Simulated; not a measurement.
# Cu_Al in AlN: formation energy and charge states

Cu on an Al site (Cu_Al) in AlN (P6₃mc), in a supercell of 72 atoms. The energies are r²SCAN results of an electronic-structure code. Formation energies are given with chemical potentials of the pure elements. For Al that is the Al-rich limit. Other conditions shift all charge states alike, by an amount that depends on the compounds of Cu too. Each straight piece belongs to one charge state, whose charge is the slope; dots mark the transition levels.

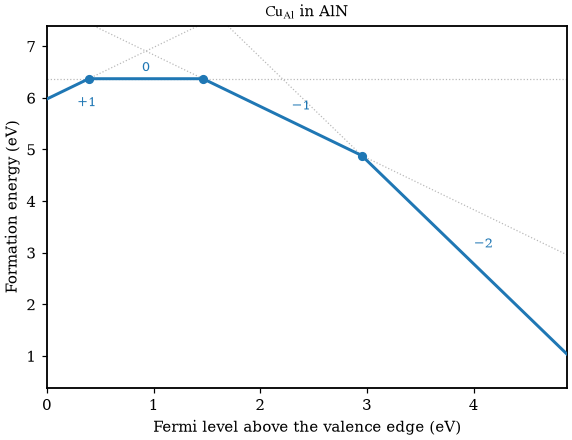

**Which charge state is the lowest with the Fermi level 1.0 eV above the valence edge, and what does the defect cost there?** 0, at 6.37 eV.

**Where is the level ε(0/−1)?** 1.46 eV above the valence edge, which is 3.42 eV below the conduction edge.

**Does it act as a donor or an acceptor when the Fermi level is in the middle of the gap?** As an acceptor: it is negatively charged.

Charge states from +1 to −2 were run. The corrections for finite cell size reach 0.86 eV. The gap is 4.88 eV in r²SCAN, as a rule still less than the measured one. The chemical potential of Cu is that of the pure element; where a compound with the host's elements holds it more firmly, the true limit is lower, which raises all these energies alike and leaves the levels alone.

Unless a measurement is named, the values are calculated.

Wall times in the study that this comes from, which may hold more runs than are used here, all on 4 threads of Intel Xeon Platinum 8375C at 2.90GHz (Ice Lake), shared host:

| run | level | formula | atoms | charge | k-mesh | cutoff | runs | wall time |
| --- | --- | --- | --- | --- | --- | --- | --- | --- |
| relaxation of atoms | r2SCAN | Al35CuN36 | 72 | -2 | 1×1×1 | 500 eV | 1 | 1.9 min |
| relaxation of atoms | r2SCAN, spin-polarised | Al35CuN36 | 72 | -1 | 1×1×1 | 500 eV | 1 | 3 min |
| relaxation of atoms | r2SCAN | Al35CuN36 | 72 | 0 | 1×1×1 | 500 eV | 1 | 2.7 min |
| relaxation of atoms | r2SCAN, spin-polarised | Al35CuN36 | 72 | 0 | 1×1×1 | 500 eV | 1 | 3.7 min |
| relaxation of atoms | r2SCAN, spin-polarised | Al35CuN36 | 72 | +1 | 1×1×1 | 500 eV | 2 | 1.9 to 2.9 min each |
| relaxation of atoms and bands | r2SCAN | AlN | 8 | 0 | 3×3×1 | 500 eV | 1 | 8.7 s |
| SCF, from a saved state | r2SCAN | Al35CuN36 | 72 | -2 | 2×2×2 | 500 eV | 1 | 51 s |
| SCF, from a saved state | r2SCAN | Al35CuN36 | 72 | 0 | 2×2×2 | 500 eV | 5 | 74 to 79 s each |
| SCF and fields at the nuclei, from a saved state | r2SCAN, spin-polarised | Al35CuN36 | 72 | -1 | 2×2×2 | 500 eV | 1 | 2.6 min |
| SCF and fields at the nuclei, from a saved state | r2SCAN, spin-polarised | Al35CuN36 | 72 | 0 | 2×2×2 | 500 eV | 1 | 2.3 min |
| SCF and fields at the nuclei, from a saved state | r2SCAN, spin-polarised | Al35CuN36 | 72 | +1 | 2×2×2 | 500 eV | 2 | 2.7 to 3.5 min each |
| SCF and bands | r2SCAN | AlN | 8 | 0 | 6×6×2 | 500 eV | 1 | 6.6 s |
| place-levels (post-processing) | r2SCAN | Al35CuN36 | 72 | 0 | – | – | 1 | 0.83 s |

Each time is that of one step. Some steps read the files of earlier runs, which need not all be listed here.
